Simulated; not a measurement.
# Infrared and Raman spectrum of MoS₂ from first principles

MoS₂, hexagonal, space group P6₃/mmc (No. 194), a = 3.109 Å and c = 11.709 Å. The modes were computed with PBEsol+D3(BJ) by linear response (a plane-wave cutoff of 420 eV and 15 × 15 × 4 k-points), at the computed lattice constants. Each line is drawn with a width of 8 cm⁻¹, chosen for the plot; the lines are those of transverse modes, and the longitudinal ones of polar modes lie higher.

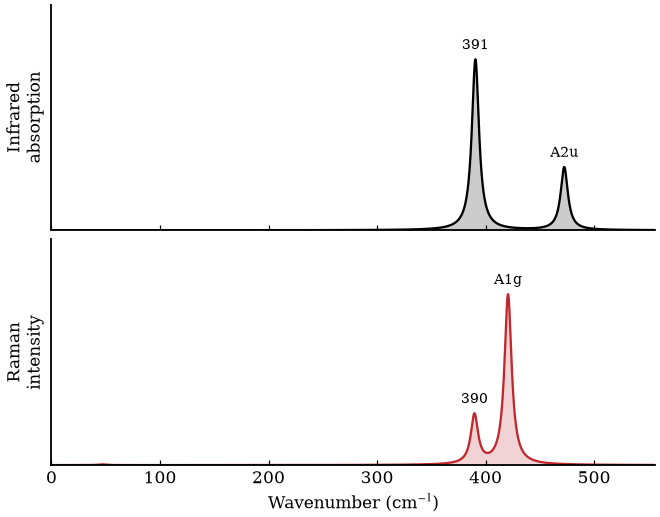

The primitive cell has six atoms, so there are 15 optical modes at the zone centre; they fall on ten frequencies. The strongest infrared line is the one at 390.6 cm⁻¹. In the Raman spectrum the A1g mode at 420.7 cm⁻¹ stands out. The crystal has a centre of inversion, so no mode shows in both spectra. The modes at 78, 289, 294, 410 and 479 cm⁻¹ have next to no strength in either spectrum.

| frequency (cm⁻¹) | modes | infrared (strongest = 100) | Raman (strongest = 100) |
| --- | --- | --- | --- |
| 46.2 | 2 | 0 | 0.4 |
| 78.4 | 1 | 0 | 0 |
| 288.8 | 2 | 0 | 0 |
| 293.7 | 2 | 0 | 0 |
| 389.7 | 2 | 0 | 29 |
| 390.6 | 2 | 100 | 0 |
| 409.9 | 1 | 0 | 0 |
| 420.7 | 1 | 0 | 100 |
| 472.5 | 1 | 37 | 0 |
| 479.0 | 1 | 0 | 0 |

The run (DFPT phonons and Raman tensors, PBEsol+D3(BJ), MoS2, 6 atoms, k-mesh 15×15×4, cutoff 420 eV) took 7 min on 8 threads of Arm Neoverse V2, shared host.
